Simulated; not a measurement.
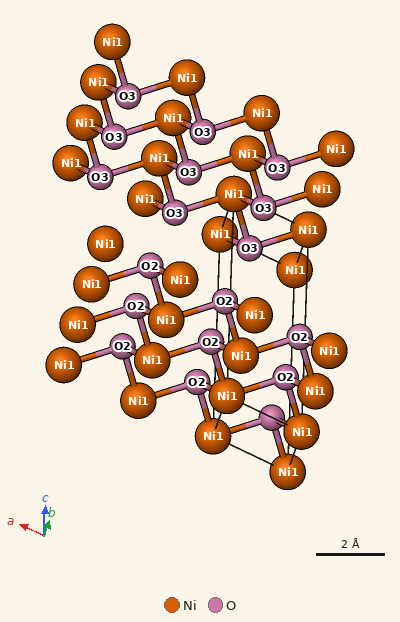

*The structure as given in the input (ball-and-stick view of the reduced cell, repeated 3 × 3 × 1, seen at an oblique angle; atoms are numbered from 1 in the order of the input). An atom can appear more than once, as a periodic image.*

## Run report: NiO2, geometry relaxation (part 1 of 2)

System: NiO2 (3 atoms in the cell).
Method: DFT revPBE+U, scalar-relativistic, plane waves, PAW, Ueff = 6.2 eV on Ni d, spin-polarised.

The structure derives from an entry of the Crystallography Open Database. It belongs to a series of runs on one base structure; here: volume × 1.04. Figures and captions count atoms from 1; the log counts them from 0 in places.

**The input**
```yaml
crystal:
  lattice:
    - [2.4695435379, -1.4258019319, -0.0038793532]
    - [2.4695435379, 1.4258019319, -0.0038793532]
    - [-1.6339292748, 0.0, 5.9015832665]
  atoms:
    - { symbol: Ni, position: [0.0, 0.0, 0.0], spin: 0.05 }
    - { symbol: O, position: [0.721209741, 0.721209741, 0.1639418473] }
    - { symbol: O, position: [0.278790259, 0.278790259, 0.8360581527] }
basis:
  ecutwfc: 420
  ecutrho_ratio: 4
kpoints:
  mp_grid: { grid: [10, 10, 6] }
hamiltonian:
  xc: revpbe
  hubbard:
    sites:
      - { species: Ni, l: d, u_eff: 6.2, starting_ns: start.occupation_matrices }
    ns_hold: { iters: 6 }
scf:
  occupations: { method: gaussian, width: 0.05 }
  lower_state_search: "off"
output:
  forces: true
  stress: true
  eigenvalues: true
  populations: true
magnetization:
  spin_polarized: true
relax:
  f_tol: 0.01
  max_steps: 40
  cell: { stress_tol: 0.1, fix: [volume] }
```

Launched with:
```bash
dft run input.yaml --threads 4 --pin off --max-ram 8192MiB --backend cpu --events-out ev --progress --plain --runs-dir out
```

**What the program printed**
```
Ni: projections on atomic orbitals take those of the free atom [Ne] 3s2 3p6 3d8 4s2, of charge +0.00 (hamiltonian.pseudopotentials.projection_atoms); the dataset's partial waves leave at most 1.6e-6 of an orbital's norm unspanned inside its sphere
O: projections on atomic orbitals take those of the free atom [He] 2s2 2p4, of charge +0.00 (hamiltonian.pseudopotentials.projection_atoms); the dataset's partial waves leave at most 1.9e-8 of an orbital's norm unspanned inside its sphere
hamiltonian.hubbard.sites[].starting_ns: atoms 0 take their starting occupation matrices from start.occupation_matrices, whose run converged (SHA-256 )
Engine: dft, aarch64-unknown-linux-gnu
Pseudopotentials: kind: paw
Pseudopotential: Ni, paw, valence charge 18, recommended cutoff 420 eV (normal), Ni.paw
Pseudopotential: O, paw, valence charge 6, recommended cutoff 420 eV (normal), O.paw
Functional definition: revPBE
  parameter kappa = 1.245
  parameter beta = 0.06672455060314922
  exchange = pbe_x(kappa = kappa, mu = beta*pi^2/3)
  correlation = pbe_c(beta = beta)
Crystal: 3 atoms, lattice volume = 41.542 Å³
Basis set: ecut = 420 eV, 811 PW (Γ), exchange–correlation on 40×40×90 points (8 copies of the dense FFT grid, shifted against one another)
Bands: 20, of which v1, the nominal top of the filled ones, is band 15 counted from 1 (14 counted from 0)
Symmetry: 4 space group operations
Space group: C2/m (ITA 12), of the structure as read, at distance tolerance 3.5e-5 Å
Magnetic group: BNS 12.58 (UNI 65), of the structure as read, at distance tolerance 3.5e-5 Å
k-points: 172 of 600
Non-local potential: Ni, projectors of the file, l = 0: 3, l = 1: 2, l = 2: 3, l = 3: 1
Non-local potential: O, projectors of the file, l = 0: 2, l = 1: 2, l = 2: 1
PAW form: soft (Blöchl's): semilocal exchange-correlation on the pseudo side does not see the compensation charge
PAW frozen core: Ni, regenerated for the run's functional, and the local potential with it (the file was generated under x = pbe(κ = 0.804, μ = 0.2195149727645171), c = pbe(β = 0.06672455060314922))
PAW frozen core: O, regenerated for the run's functional, and the local potential with it (the file was generated under x = pbe(κ = 0.804, μ = 0.2195149727645171), c = pbe(β = 0.06672455060314922))
PAW one-centre angular grid: Ni, 590 points (default); XC on 64 Gauss nodes
PAW one-centre angular grid: O, 110 points (default); XC on 64 Gauss nodes
Initial density: superposition of atomic densities (chi_scale 0.1, normalization cell, long waves kept (reshape's long-wave potential 0.43 eV rms))
Starting moments: Σ|m| = 0.05 μB on 1 of 3 sites
Initial wavefunctions: pseudopotential atomic-orbital guess
Functional: x = revpbe(κ = 1.245, μ = 0.2195149727645171), c = pbe(β = 0.06672455060314922)
SCF iter   1: F=—  HF=-6980.178790 eV  |F-HF|=—  |Δ(HF+E_count)|=         —  Δρ=1.77e-1 (↑1.71e-1 ↓1.77e-1)  dr2=4.28e1  dr2_m=3.72e-3  M=0.006 μB ∫|m|=0.008 μB  β_m=0.30  ethr=3.10e-3  ⟨swp⟩=6.1  Hψ=32395  notcnv=0
preconditioner: auto → none  [metal: Δε(μ)=0.009 eV  Ē_g=15.528 eV  σ=0.050 eV  W_gap=0.10  n_scr=10 (ndim 8)  ℏωp=27.0 eV  f_vac=0.314  D(μ)=2.03/eV (n_scr^D=22)  sad-step TF]
SCF iter   2: F=—  HF=-6975.811277 eV  |F-HF|=—  |Δ(HF+E_count)|=    4.37e0  Δρ=9.41e-2 (↑9.41e-2 ↓9.11e-2)  dr2=6.17e0  dr2_m=1.83e-3  M=0.000 μB ∫|m|=0.012 μB  β_m=0.30  ethr=3.10e-3  ⟨swp⟩=3.9  Hψ=20351  notcnv=0  defer=312
SCF iter   3: F=—  HF=-6974.732855 eV  |F-HF|=—  |Δ(HF+E_count)|=    1.08e0  Δρ=2.78e-2 (↑2.78e-2 ↓2.77e-2)  dr2=4.04e-1  dr2_m=9.23e-4  M=0.000 μB ∫|m|=0.011 μB  β_m=0.30  ethr=3.10e-3  ⟨swp⟩=3.0  Hψ=16520  notcnv=0  defer=344
SCF iter   4: F=—  HF=-6974.674487 eV  |F-HF|=—  |Δ(HF+E_count)|=   5.84e-2  Δρ=1.49e-2 (↑1.49e-2 ↓1.34e-2)  dr2=1.54e-1  dr2_m=5.08e-4  M=0.000 μB ∫|m|=0.010 μB  β_m=0.30  ethr=1.35e-3  ⟨swp⟩=2.5  Hψ=14382  notcnv=0  defer=344
SCF iter   5: F=—  HF=-6974.692880 eV  |F-HF|=—  |Δ(HF+E_count)|=   1.84e-2  Δρ=5.37e-3 (↑5.37e-3 ↓4.87e-3)  dr2=8.61e-3  dr2_m=2.87e-4  M=0.000 μB ∫|m|=0.009 μB  β_m=0.30  ethr=5.14e-4  ⟨swp⟩=2.0  Hψ=7920  notcnv=0  defer=344
SCF iter   6: F=—  HF=-6974.704607 eV  |F-HF|=—  |Δ(HF+E_count)|=   1.17e-2  Δρ=3.41e-3 (↑3.41e-3 ↓2.29e-3)  dr2=8.32e-3  dr2_m=1.67e-4  M=0.000 μB ∫|m|=0.007 μB  β_m=0.30  ethr=2.87e-5  ⟨swp⟩=2.1  Hψ=11026  notcnv=0  defer=344
SCF iter   7: F=—  HF=-6974.704352 eV  |F-HF|=—  |Δ(HF+E_count)|=   2.55e-4  Δρ=2.54e-3 (↑1.58e-3 ↓2.54e-3)  dr2=4.99e-3  dr2_m=9.93e-5  M=0.000 μB ∫|m|=0.006 μB  β_m=0.30  ethr=2.77e-5  ⟨swp⟩=2.2  Hψ=11061  notcnv=0  defer=344
Mixer restart at iter 7: flushing history
spin-set hold released at iteration 7 (site moments contracting): the magnetisation degrees of freedom join the quasi-Newton model from the next iteration; the mixer history was flushed
SCF iter   8: F=—  HF=-6974.705211 eV  |F-HF|=—  |Δ(HF+E_count)|=         —  Δρ=3.28e-3 (↑3.28e-3 ↓2.65e-3)  dr2=1.12e-2  dr2_m=4.97e-5  M=0.000 μB ∫|m|=0.006 μB  β_m=0.30  ethr=1.66e-5  ⟨swp⟩=2.0  Hψ=10880  notcnv=0  defer=344
SCF iter   9: F=—  HF=-6974.707970 eV  |F-HF|=—  |Δ(HF+E_count)|=   2.76e-3  Δρ=5.89e-3 (↑5.43e-3 ↓5.89e-3)  dr2=4.11e-2  dr2_m=2.38e-5  M=0.000 μB ∫|m|=0.007 μB  β_m=0.19  ethr=1.66e-5  ⟨swp⟩=2.0  Hψ=13714  notcnv=0  defer=344  recentre
SCF iter  10: F=—  HF=-6974.704012 eV  |F-HF|=—  |Δ(HF+E_count)|=   3.96e-3  Δρ=4.06e-4 (↑2.76e-4 ↓4.06e-4)  dr2=3.63e-5  dr2_m=2.60e-5  M=0.000 μB ∫|m|=0.006 μB  β_m=0.60  ethr=1.66e-5  ⟨swp⟩=2.0  Hψ=10510  notcnv=0  defer=344
SCF iter  11: F=—  HF=-6974.704060 eV  |F-HF|=—  |Δ(HF+E_count)|=   4.84e-5  Δρ=2.26e-4 (↑2.26e-4 ↓2.20e-4)  dr2=4.76e-5  dr2_m=3.25e-8  M=0.000 μB ∫|m|=0.007 μB  β_m=0.50  ethr=1.21e-7  ⟨swp⟩=2.2  Hψ=12475  notcnv=0  defer=344
SCF iter  12: F=—  HF=-6974.704052 eV  |F-HF|=—  |Δ(HF+E_count)|=   7.89e-6  Δρ=4.82e-5 (↑4.82e-5 ↓3.01e-5)  dr2=1.07e-6  dr2_m=7.81e-8  M=0.000 μB ∫|m|=0.007 μB  β_m=0.66  ethr=1.21e-7  ⟨swp⟩=2.6  Hψ=11205  notcnv=0  defer=344
SCF iter  13: F=—  HF=-6974.704052 eV  |F-HF|=—  |Δ(HF+E_count)|=   3.43e-8  Δρ=3.17e-5 (↑3.17e-5 ↓8.26e-6)  dr2=2.28e-7  dr2_m=1.19e-7  M=0.000 μB ∫|m|=0.007 μB  β_m=0.83  ethr=3.57e-9  ⟨swp⟩=2.1  Hψ=10160  notcnv=0  defer=344
SCF iter  14: F=—  HF=-6974.704053 eV  |F-HF|=—  |Δ(HF+E_count)|=   2.61e-7  Δρ=3.18e-5 (↑3.18e-5 ↓1.55e-5)  dr2=9.49e-8  dr2_m=2.10e-7  M=0.000 μB ∫|m|=0.008 μB  β_m=0.91  ethr=3.33e-10  ⟨swp⟩=10.7  Hψ=32335  notcnv=0
SCF iter  15: F=—  HF=-6974.704053 eV  |F-HF|=—  |Δ(HF+E_count)|=   6.02e-7  Δρ=4.82e-5 (↑4.82e-5 ↓5.43e-6)  dr2=6.03e-7  dr2_m=2.67e-7  M=0.000 μB ∫|m|=0.010 μB  β_m=0.12  ethr=3.16e-10  ⟨swp⟩=5.3  Hψ=27357  notcnv=0  recentre
SCF iter  16: F=—  HF=-6974.704052 eV  |F-HF|=—  |Δ(HF+E_count)|=   9.28e-7  Δρ=1.84e-5 (↑1.19e-5 ↓1.84e-5)  dr2=3.86e-8  dr2_m=7.70e-8  M=0.000 μB ∫|m|=0.007 μB  β_m=0.80  ethr=3.16e-10  ⟨swp⟩=3.0  Hψ=28316  notcnv=0
iter 17 did not close the SCF: its close was put off for a magnetic moment that had not settled (scf_convergence_deferred on its scf_iter line)
SCF iter  17: F=-6974.704051 eV  HF=-6974.704051 eV  |F-HF|=2.50e-8  |Δ(HF+E_count)|=   8.30e-7  Δρ=1.09e-5 (↑1.09e-5 ↓8.24e-6)  dr2=2.32e-9  dr2_m=3.48e-8  M=0.000 μB ∫|m|=0.004 μB  β_m=0.99  ethr=1.29e-10  ⟨swp⟩=6.0  Hψ=31845  notcnv=0
iter 18 did not close the SCF: its close was put off for a magnetic moment that had not settled (scf_convergence_deferred on its scf_iter line)
SCF iter  18: F=-6974.704051 eV  HF=-6974.704051 eV  |F-HF|=4.50e-10  |Δ(HF+E_count)|=   3.42e-7  Δρ=1.92e-6 (↑1.92e-6 ↓1.19e-6)  dr2=1.25e-9  dr2_m=5.52e-10  M=0.000 μB ∫|m|=0.000 μB  β_m=0.99  ethr=7.74e-12  ⟨swp⟩=2.6  Hψ=31372  notcnv=0
iter 19 did not close the SCF: its close was put off for a magnetic moment that had not settled (scf_convergence_deferred on its scf_iter line)
SCF iter  19: F=-6974.704051 eV  HF=-6974.704051 eV  |F-HF|=9.46e-11  |Δ(HF+E_count)|=  8.20e-10  Δρ=8.47e-7 (↑7.83e-7 ↓8.47e-7)  dr2=3.17e-10  dr2_m=1.51e-10  M=0.000 μB ∫|m|=0.000 μB  β_m=1.00  ethr=4.18e-12  ⟨swp⟩=1.7  Hψ=21574  notcnv=0
SCF iter  20: F=-6974.704051 eV  HF=-6974.704051 eV  |F-HF|=7.00e-11  |Δ(HF+E_count)|=  4.41e-10  Δρ=3.67e-7 (↑2.70e-7 ↓3.67e-7)  dr2=1.11e-10  dr2_m=1.95e-11  M=0.000 μB ∫|m|=0.000 μB  ethr=1.06e-12  ⟨swp⟩=1.5  Hψ=18734  notcnv=0
WARN: the starting moments were not kept: the SCF closed with an absolute magnetisation of 3.7e-5 μB, where they sum to 0.05 μB in size (1 site). That is at most 0.1 of that sum. Measured as dr2_m measures the in/out step, that magnetisation stands 1.2e-9 eV from none, at or under the dr2_threshold of 1.0e-7 eV: it is no larger than a step whose dr2_m would equal this threshold. The system may hold no moment; this SCF shows only that its start led to no more than that. To try another start: raise the starting moments (crystal.atoms[].spin, magnetization.per_species, magnetization.initial_magnetization, or on a non-collinear deck that types none of these the spinor_matrix: blocks that start its atoms; where the total moment is fixed, keep their sum and leave initial_magnetization as it is; typed ones take the place of any that the run laid by itself, positive ones on a crystal's lanthanoids without a Hubbard term where scf.initial_density.shell_occupations: [] is typed) or, if the notice of its spin-set hold's release reads "site moments contracting" or "site moments show no strong build", lengthen the hold (scf.mixing.spin_hold: { on: { confirm: 4 } }). Each may lead to a state that holds a moment. A second SCF, from the converged charge density, with the starting moments and any scf.initial_density.shell_occupations laid on it anew, would have followed, and was not run: the deck does not ask for one (magnetization.retry_lost_moments is false, the default). To let it run, set magnetization.retry_lost_moments: true and run the deck again, where that key's refused combinations let it; where memory then withholds it, that run's warning says so.
The SCF converged. Along the directions that its mixing steps explored, a Ritz value of the dielectric operator 1 − χ₀K read negative at each of the last 4 readings (its real part and the size of its imaginary part sum to between -0.071 and -0.062).
SCF 1 converged in 20 iterations: F = -6974.704051 eV  dr2 = 1.11e-10
  greatest PAW one-centre occupation: 1.000 electrons in one spin orbital (limit 2), on the Ni atom at site 0 (counted from 0), in its partial waves of l = 0
relax step   1: F+E_penalty+E_count = -6974.70405112 eV  Δ(F+E_penalty+E_count) = +0.000e0 eV  max|allowed force component| = 2.313e-1 eV/Å  Δτ_max = 0.0000 Å  P = -2.377 GPa  Ω = 41.542 Å³  fix = [volume]  reactions: volume -2.377 GPa  (20 SCF iters, dr2 threshold 1.00e-7 eV, accepted)
Initial density: handed on by an earlier stage of this run
Starting moments: Σ|m| = 0.05 μB on 1 of 3 sites; this step starts from the density that it was given
Initial wavefunctions: those handed on with the density
iter 1 solved again at ethr=1.10e-5 eV; its pass at ethr=3.10e-3 eV (dr2=3.29e-3 eV) is discarded
SCF iter   1: F=—  HF=-6974.708339 eV  |F-HF|=—  |Δ(HF+E_count)|=         —  Δρ=1.71e-3 (↑1.71e-3 ↓1.71e-3)  dr2=3.44e-3  dr2_m=8.16e-8  M=0.000 μB ∫|m|=0.000 μB  β_m=0.30  ethr=1.10e-5  ⟨swp⟩=2.0  Hψ=36560  notcnv=0
preconditioner: auto → none  [insulator: Δε(μ)=1.743 eV  Ē_g=14.291 eV  σ=0.050 eV  W_gap=1.00  n_scr=10 (ndim 8)  ℏωp=27.0 eV  f_vac=0.358  D(μ)=0.00/eV (n_scr^D=0)  ε∞_Penn≈4.6]
SCF iter   2: F=—  HF=-6974.709045 eV  |F-HF|=—  |Δ(HF+E_count)|=   7.07e-4  Δρ=2.91e-3 (↑2.91e-3 ↓2.91e-3)  dr2=1.06e-2  dr2_m=4.15e-8  M=0.000 μB ∫|m|=0.000 μB  β_m=0.18  ethr=1.10e-5  ⟨swp⟩=2.1  Hψ=10590  notcnv=0  recentre
SCF iter   3: F=—  HF=-6974.707987 eV  |F-HF|=—  |Δ(HF+E_count)|=   1.06e-3  Δρ=5.90e-4 (↑5.90e-4 ↓5.88e-4)  dr2=2.00e-4  dr2_m=4.60e-8  M=0.000 μB ∫|m|=0.000 μB  β_m=0.32  ethr=1.10e-5  ⟨swp⟩=2.1  Hψ=9696  notcnv=0
SCF iter   4: F=—  HF=-6974.707981 eV  |F-HF|=—  |Δ(HF+E_count)|=   6.46e-6  Δρ=1.64e-4 (↑1.64e-4 ↓1.64e-4)  dr2=8.45e-6  dr2_m=7.61e-9  M=0.000 μB ∫|m|=0.000 μB  β_m=0.52  ethr=6.67e-7  ⟨swp⟩=2.1  Hψ=10043  notcnv=0
SCF iter   5: F=—  HF=-6974.707991 eV  |F-HF|=—  |Δ(HF+E_count)|=   1.00e-5  Δρ=3.24e-5 (↑3.24e-5 ↓3.23e-5)  dr2=8.79e-7  dr2_m=1.70e-10  M=0.000 μB ∫|m|=0.000 μB  β_m=0.52  ethr=2.82e-8  ⟨swp⟩=2.3  Hψ=10476  notcnv=0
SCF iter   6: F=—  HF=-6974.707990 eV  |F-HF|=—  |Δ(HF+E_count)|=   8.13e-7  Δρ=4.78e-6 (↑4.78e-6 ↓4.71e-6)  dr2=1.65e-8  dr2_m=1.39e-11  M=0.000 μB ∫|m|=0.000 μB  β_m=0.70  ethr=2.93e-9  ⟨swp⟩=1.9  Hψ=9722  notcnv=0
SCF iter   7: F=—  HF=-6974.707990 eV  |F-HF|=—  |Δ(HF+E_count)|=   7.24e-9  Δρ=7.05e-7 (↑6.97e-7 ↓7.05e-7)  dr2=6.65e-10  dr2_m=5.22e-13  M=0.000 μB ∫|m|=0.000 μB  β_m=0.70  ethr=5.50e-11  ⟨swp⟩=2.2  Hψ=10551  notcnv=0
Mixer restart at iter 7: flushing history
SCF iter   8: F=—  HF=-6974.707990 eV  |F-HF|=—  |Δ(HF+E_count)|=         —  Δρ=1.35e-6 (↑1.35e-6 ↓1.35e-6)  dr2=2.11e-9  dr2_m=3.73e-13  M=0.000 μB ∫|m|=0.000 μB  β_m=0.70  ethr=2.22e-12  ⟨swp⟩=1.3  Hψ=7174  notcnv=0
SCF iter   9: F=—  HF=-6974.707992 eV  |F-HF|=—  |Δ(HF+E_count)|=   1.59e-6  Δρ=3.90e-5 (↑3.89e-5 ↓3.90e-5)  dr2=2.04e-6  dr2_m=4.22e-12  M=0.000 μB ∫|m|=0.000 μB  β_m=0.85  ethr=2.22e-12  ⟨swp⟩=3.0  Hψ=14000  notcnv=0
SCF iter  10: F=—  HF=-6974.707996 eV  |F-HF|=—  |Δ(HF+E_count)|=   3.89e-6  Δρ=1.71e-4 (↑1.71e-4 ↓1.71e-4)  dr2=3.73e-5  dr2_m=5.68e-12  M=0.000 μB ∫|m|=0.000 μB  β_m=0.51  ethr=2.22e-12  ⟨swp⟩=5.1  Hψ=23333  notcnv=0  recentre
SCF iter  11: F=—  HF=-6974.707992 eV  |F-HF|=—  |Δ(HF+E_count)|=   3.82e-6  Δρ=8.69e-6 (↑8.52e-6 ↓8.69e-6)  dr2=9.59e-8  dr2_m=6.39e-12  M=0.000 μB ∫|m|=0.000 μB  β_m=0.61  ethr=2.22e-12  ⟨swp⟩=5.2  Hψ=23218  notcnv=0
SCF iter  12: F=—  HF=-6974.707992 eV  |F-HF|=—  |Δ(HF+E_count)|=   8.51e-9  Δρ=7.14e-7 (↑5.60e-7 ↓7.14e-7)  dr2=4.57e-10  dr2_m=5.05e-12  M=0.000 μB ∫|m|=0.000 μB  β_m=0.59  ethr=2.22e-12  ⟨swp⟩=3.2  Hψ=13879  notcnv=0
SCF iter  13: F=-6974.707992 eV  HF=-6974.707992 eV  |F-HF|=4.55e-12  |Δ(HF+E_count)|=  4.91e-11  Δρ=2.41e-7 (↑1.22e-7 ↓2.41e-7)  dr2=1.14e-11  dr2_m=4.88e-12  M=0.000 μB ∫|m|=0.000 μB  ethr=1.00e-12  ⟨swp⟩=5.0  Hψ=25197  notcnv=0
the starting moments were not kept: the SCF closed with an absolute magnetisation of 4.4e-5 μB, where they sum to 0.05 μB in size (1 site). That is at most 0.1 of that sum.
SCF 2 converged in 13 iterations: F = -6974.707992 eV  dr2 = 1.14e-11
[... from here on the iterations of each SCF are left out, up to the last one ...]
```

Cost: the revPBE+U fixed-volume relaxation behind this (3 atoms in its input) needed 40 s of wall time on 4 threads of Arm Neoverse V2, with a peak memory of 0.57 GiB. The host was shared with other jobs. The program was a development build.
